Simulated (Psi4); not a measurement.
**A workflow on PH2 (SMILES [PH2])**

We compute a geometry optimisation (doublet PH2, U-r2SCAN-3c/def2-mTZVPP), then a single-point energy (singlet [PH2]+, r2SCAN-3c/def2-mTZVPP), then a geometry optimisation (singlet [PH2]+, r2SCAN-3c/def2-mTZVPP), then a single-point energy (doublet PH2, U-r2SCAN-3c/def2-mTZVPP) of H2P. 

The results are computed with Psi4 1.11.

**The experiment to reproduce.**

From NIST CCCBDB, for the gas: adiabatic ionisation energy 9.82 eV.

The results are compared with them further down.

## (1) The molecule

The species is PH2 (3 atoms), meant as a doublet with charge 0. As SMILES, `[PH2]`. The coordinates come from a PBE0-D4/def2-TZVP relaxation. The run starts from this shape.

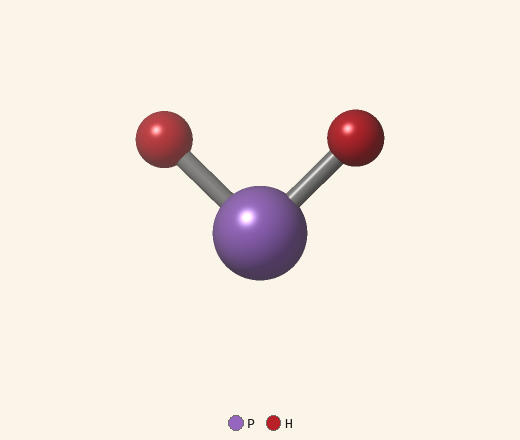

The structure, seen from a chosen angle (phosphorus purple, hydrogen red).

## (2) A geometry optimisation at U-r2SCAN-3c/def2-mTZVPP (density fitting) (run 1)

calc.inp

```
memory 1600 MB

molecule system {
  0 2
  P      0.525730    -0.309370     0.258210
  H      0.114640     1.051490     0.176750
  H     -0.640370    -0.742120    -0.434970
}

set reference uks

e_tot, wfn = optimize('r2scan-3c', return_wfn=True)
print_variables()
```

Launch:

```console
$ psi4 -n 1 calc.inp calc.out
```

calc.out:

```text
[...]
  Running in cs symmetry.
[...]
  Nuclear repulsion =   11.408385682516982
[...]
  Multiplicity = 2
[...]
  Nalpha       = 9
  Nbeta        = 8
[...]
    Number of basis functions: 37
[...]
   @DF-UKS iter   1:  -342.44535225980144   -2.75020e-01   9.05600e-03 ADIIS/DIIS
[...]
   @DF-UKS iter  10:  -342.47792531370942   -2.38742e-12   8.84888e-09 DIIS
[...]
   @S^2 Observed:                7.584660240E-01
[...]
  @DF-UKS Final Energy:  -342.47792531370942
   => Energetics <=
    Nuclear Repulsion Energy =             11.4083856825169825
    One-Electron Energy =                -495.5738728360154823
    Two-Electron Energy =                 165.5824987292422747
    DFT Exchange-Correlation Energy =     -23.8981383064032720
    Empirical Dispersion Energy =           0.0032014169500355
    VV10 Nonlocal Energy =                  0.0000000000000000
    Total Energy =                       -342.4779253137094202
  UHF NO Occupations:
  HONO-2 :    6 Ap 1.9996740
  HONO-1 :    7 Ap 1.9962615
[...]
 Multipole Moments:
 ------------------------------------------------------------------------------------
     Multipole            Electronic (a.u.)      Nuclear  (a.u.)        Total (a.u.)
 ------------------------------------------------------------------------------------
 L = 1.  Multiply by 2.5417464519 to convert [e a0] to [Debye]
 Dipole X            :          1.3418869           -1.5940472           -0.2521602
 Dipole Y            :         -0.7127860            0.8467280            0.1339420
 Dipole Z            :          0.0000000            0.0000000            0.0000000
 Magnitude           :                                                    0.2855263
[...]
  -Total Gradient:
     Atom            X                  Y                   Z
    ------   -----------------  -----------------  -----------------
       1       -0.000539742816     0.000285484946     0.000000000000
       2       -0.000139028363    -0.000045573149     0.000000000000
       3       -0.000038640333     0.000141166808     0.000000000000
[...]
```

On the terminal:

```text
Optimizer: Optimization complete!
```

It took 9.9 s on 1 thread of Intel Xeon Platinum 8259CL at 2.50GHz (Skylake/Cascade Lake), shared host; peak memory 0.4 GiB.

## (3) The singlet cation: the energy at r2SCAN-3c/def2-mTZVPP (density fitting) (run 2)

input.dat

```
memory 1.6 GB

molecule molecule1 {
  1 1
  P      0.99348572    -0.58462457     0.48794618
  H      0.21663820     1.98702812     0.33400909
  H     -1.21012392    -1.40240355    -0.82197417
  units bohr
}


E, wfn = energy('r2scan-3c', return_wfn=True)
print_variables()
```

Launch:

```console
$ psi4 -i input.dat -o output.dat -n 1
```

output.dat:

```text
[...]
  Running in cs symmetry.
[...]
  Nuclear repulsion =   11.408385686419805
[...]
  Multiplicity = 1
[...]
  Nalpha       = 8
  Nbeta        = 8
[...]
    Number of basis functions: 37
[...]
   @DF-RKS iter   1:  -342.10072839810408    6.95629e-02   4.48597e-03 ADIIS/DIIS
[...]
   @DF-RKS iter   6:  -342.10431705244361   -2.22509e-08   8.20424e-07 DIIS
[...]
    Orbital Energies [Eh]
    ---------------------
    Doubly Occupied:
       1Ap   -77.176608     2Ap    -6.861589     1App   -5.017150
       3Ap    -5.001368     4Ap    -4.998070     5Ap    -0.912805
       6Ap    -0.663244     7Ap    -0.587683
[...]
  @DF-RKS Final Energy:  -342.10431705244361
   => Energetics <=
    Nuclear Repulsion Energy =             11.4083856864198054
    One-Electron Energy =                -489.5895584996370076
    Two-Electron Energy =                 159.6687285061273940
    DFT Exchange-Correlation Energy =     -23.5951154230131692
    Empirical Dispersion Energy =           0.0032426776593805
    VV10 Nonlocal Energy =                  0.0000000000000000
    Total Energy =                       -342.1043170524436050
[...]
 Multipole Moments:
 ------------------------------------------------------------------------------------
     Multipole            Electronic (a.u.)      Nuclear  (a.u.)        Total (a.u.)
 ------------------------------------------------------------------------------------
 L = 1.  Multiply by 2.5417464519 to convert [e a0] to [Debye]
 Dipole X            :          1.1811136           -1.5940472           -0.4129336
 Dipole Y            :         -0.6273860            0.8467280            0.2193420
 Dipole Z            :          0.0000000            0.0000000            0.0000000
 Magnitude           :                                                    0.4675736
[...]
```

Wall time 5.7 s (1 thread of Intel Xeon Platinum 8259CL at 2.50GHz (Skylake/Cascade Lake), shared host); peak memory 0.38 GiB.

## (4) The singlet cation: a geometry optimisation at r2SCAN-3c/def2-mTZVPP (density fitting) (run 3)

h2p.py

```python
import psi4

psi4.set_memory(1600000000)
psi4.set_num_threads(1)
psi4.set_output_file('output.dat', False)

mol = psi4.geometry("""
1 1
P      0.525730    -0.309370     0.258210
H      0.114640     1.051490     0.176750
H     -0.640370    -0.742120    -0.434970
symmetry c1
""")

E, wfn = psi4.optimize('R2SCAN-3C', return_wfn=True)
print(f'R2SCAN-3C energy: {E:.10f} Eh')
print(mol.to_string(dtype='xyz', units='Angstrom'))
```

Launch:

```console
$ python h2p.py
```

output.dat:

```text
[...]
  Running in c1 symmetry.
[...]
  Nuclear repulsion =   11.408385682516982
[...]
  Multiplicity = 1
[...]
  Nalpha       = 8
  Nbeta        = 8
[...]
    Number of basis functions: 37
[...]
   @DF-RKS iter   1:  -342.10072839807657    6.95629e-02   3.49086e-03 ADIIS/DIIS
[...]
   @DF-RKS iter   5:  -342.10434500610427   -6.25278e-13   4.21837e-09 DIIS
[...]
    Orbital Energies [Eh]
    ---------------------
    Doubly Occupied:
       1A    -77.177117     2A     -6.861856     3A     -5.017416
       4A     -5.001653     5A     -4.998360     6A     -0.911530
       7A     -0.662305     8A     -0.587227
[...]
  @DF-RKS Final Energy:  -342.10434500610427
   => Energetics <=
    Nuclear Repulsion Energy =             11.3608312790453958
    One-Electron Energy =                -489.4986192756253445
    Two-Electron Energy =                 159.6219461488101672
    DFT Exchange-Correlation Energy =     -23.5917552267958293
    Empirical Dispersion Energy =           0.0032520684614060
    VV10 Nonlocal Energy =                  0.0000000000000000
    Total Energy =                       -342.1043450061042677
[...]
 Multipole Moments:
 ------------------------------------------------------------------------------------
     Multipole            Electronic (a.u.)      Nuclear  (a.u.)        Total (a.u.)
 ------------------------------------------------------------------------------------
 L = 1.  Multiply by 2.5417464519 to convert [e a0] to [Debye]
 Dipole X            :          1.1851012           -1.5985732           -0.4134720
 Dipole Y            :         -0.6295006            0.8491281            0.2196275
 Dipole Z            :         -0.0000000            0.0000000           -0.0000000
 Magnitude           :                                                    0.4681830
[...]
  -Total Gradient:
     Atom            X                  Y                   Z
    ------   -----------------  -----------------  -----------------
       1        0.000064436120    -0.000034219903     0.000000000000
       2        0.000048413163    -0.000026336392    -0.000000000000
       3        0.000048918709    -0.000025371431     0.000000000000
[...]
    Final optimized geometry and variables:
    Molecular point group: c1
    Full point group: Cs
    Geometry (in Angstrom), charge = 1, multiplicity = 1:
    P            0.053766848895    -0.028559807338    -0.000000000000
    H           -0.345158442602     1.344509021366    -0.000000000000
    H           -1.307272810662    -0.466772661472     0.000000000000
[...]
```

Standard output:

```text
Optimizer: Optimization complete!
R2SCAN-3C energy: -342.1043450061 Eh
3
1 1 H2P
P                     0.053766848895    -0.028559807338     0.000000000000
H                    -0.345158442602     1.344509021366     0.000000000000
H                    -1.307272810662    -0.466772661472     0.000000000000
```

Wall time 13 s (1 thread of Intel Xeon Platinum 8259CL at 2.50GHz (Skylake/Cascade Lake), shared host); peak memory 0.4 GiB.

Step by step:

```csv
step,energy from the first frame kept (eV),largest force (eV/Å)
0,0.0000,0.1509
1,-0.0008,0.0072
2,-0.0008,0.0038
```

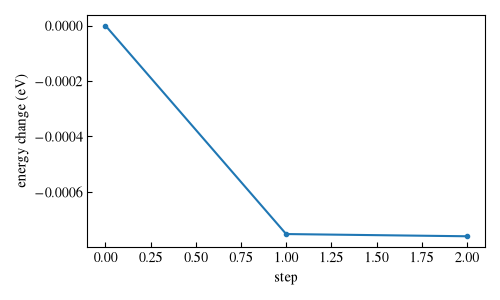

Energy along the run.

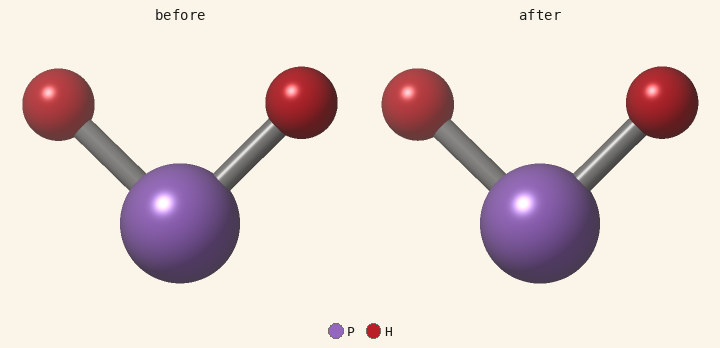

Before and after, at one scale.

After the run. Bond lengths: P1–H2 1.430 Å, P1–H3 1.430 Å. Angles: H2–P1–H3 91.6°.

## (5) The energy at U-r2SCAN-3c/def2-mTZVPP (density fitting) (run 4)

calc.in

```
memory 1600 mb

molecule {
  0 2
  P      0.99374461    -0.58477575     0.48807279
  H      0.21652482     1.99852522     0.33518450
  H     -1.21795494    -1.40923302    -0.82705187
  units au
}

set reference uks

E = energy("r2scan-3c")
```

Launch:

```console
$ psi4 -n 1 calc.in calc.out
```

calc.out:

```text
[...]
  Running in cs symmetry.
[...]
  Nuclear repulsion =   11.360834141580151
[...]
  Multiplicity = 2
[...]
  Nalpha       = 9
  Nbeta        = 8
[...]
    Number of basis functions: 37
[...]
   @DF-UKS iter   1:  -342.44549157423756   -2.79037e-01   9.03224e-03 DIIS/ADIIS
[...]
   @DF-UKS iter   8:  -342.47789902427172   -4.91849e-09   2.84350e-07 DIIS
[...]
   @S^2 Observed:                7.584876668E-01
[...]
    Orbital Energies [Eh]
    ---------------------
    Alpha Occupied:
       1Ap   -76.794323     2Ap    -6.486128     1App   -4.636111
       3Ap    -4.629964     4Ap    -4.626710     5Ap    -0.605317
       6Ap    -0.362367     7Ap    -0.287015     2App   -0.235580
    Alpha Virtual:
       8Ap     0.014078     9Ap     0.065495     3App    0.216960
      10Ap     0.217209     4App    0.224484    11Ap     0.226300
      12Ap     0.227928     5App    0.242284    13Ap     0.263971
      14Ap     0.471715    15Ap     0.501087    16Ap     0.935662
      17Ap     1.008419     6App    1.149161     7App    1.153855
      18Ap     1.166913    19Ap     1.233187    20Ap     1.277322
[...]
  @DF-UKS Final Energy:  -342.47789902427172
   => Energetics <=
    Nuclear Repulsion Energy =             11.3608341415801508
    One-Electron Energy =                -495.4774867024128753
    Two-Electron Energy =                 165.5304075103089190
    DFT Exchange-Correlation Energy =     -23.8948647457319225
    Empirical Dispersion Energy =           0.0032107719840363
    VV10 Nonlocal Energy =                  0.0000000000000000
    Total Energy =                       -342.4778990242717214
  UHF NO Occupations:
  HONO-2 :    6 Ap 1.9996685
  HONO-1 :    7 Ap 1.9962592
[...]
 Multipole Moments:
 ------------------------------------------------------------------------------------
     Multipole            Electronic (a.u.)      Nuclear  (a.u.)        Total (a.u.)
 ------------------------------------------------------------------------------------
 L = 1.  Multiply by 2.5417464519 to convert [e a0] to [Debye]
 Dipole X            :          1.3485907           -1.5985729           -0.2499821
 Dipole Y            :         -0.7163420            0.8491274            0.1327853
 Dipole Z            :          0.0000000            0.0000000            0.0000000
 Magnitude           :                                                    0.2830601
[...]
```

Wall time 7.5 s (1 thread of Intel Xeon Platinum 8259CL at 2.50GHz (Skylake/Cascade Lake), shared host); peak memory 0.38 GiB.

## (6) Outcome

| quantity | value |
| --- | --- |
| run 1, U-r2SCAN-3c/def2-mTZVPP: total energy at the end | -342.47793 Eh |
| run 1, U-r2SCAN-3c/def2-mTZVPP: dipole moment | 0.73 D |
| run 1, U-r2SCAN-3c/def2-mTZVPP: HOMO energy (highest over α and β) | -6.41 eV |
| run 1, U-r2SCAN-3c/def2-mTZVPP: LUMO energy (lowest over α and β) | -3.61 eV |
| run 1, U-r2SCAN-3c/def2-mTZVPP: ⟨S²⟩ | 0.758 |
| singlet cation, run 2: total energy | -342.10432 Eh |
| singlet cation, run 2: HOMO energy | -15.99 eV |
| singlet cation, run 2: LUMO energy | -13.62 eV |
| singlet cation, run 2: HOMO–LUMO gap | 2.38 eV |
| singlet cation, run 3: total energy at the end | -342.10435 Eh |
| singlet cation, run 3: HOMO energy | -15.98 eV |
| singlet cation, run 3: LUMO energy | -13.61 eV |
| singlet cation, run 3: HOMO–LUMO gap | 2.37 eV |
| run 4, U-r2SCAN-3c/def2-mTZVPP: total energy | -342.47790 Eh |
| run 4, U-r2SCAN-3c/def2-mTZVPP: dipole moment | 0.72 D |
| adiabatic ionisation energy (to the singlet cation, no zero-point term) | 10.166 eV |

What this shows: The adiabatic ionisation energy (to the singlet cation, no zero-point term) is 10.17 eV (981 kJ/mol). The measured adiabatic value is 9.82 eV (NIST CCCBDB), which includes the change in zero-point energy. The optimisation (singlet cation, run 3) took 3 steps and changed the energy by -0.001 eV.
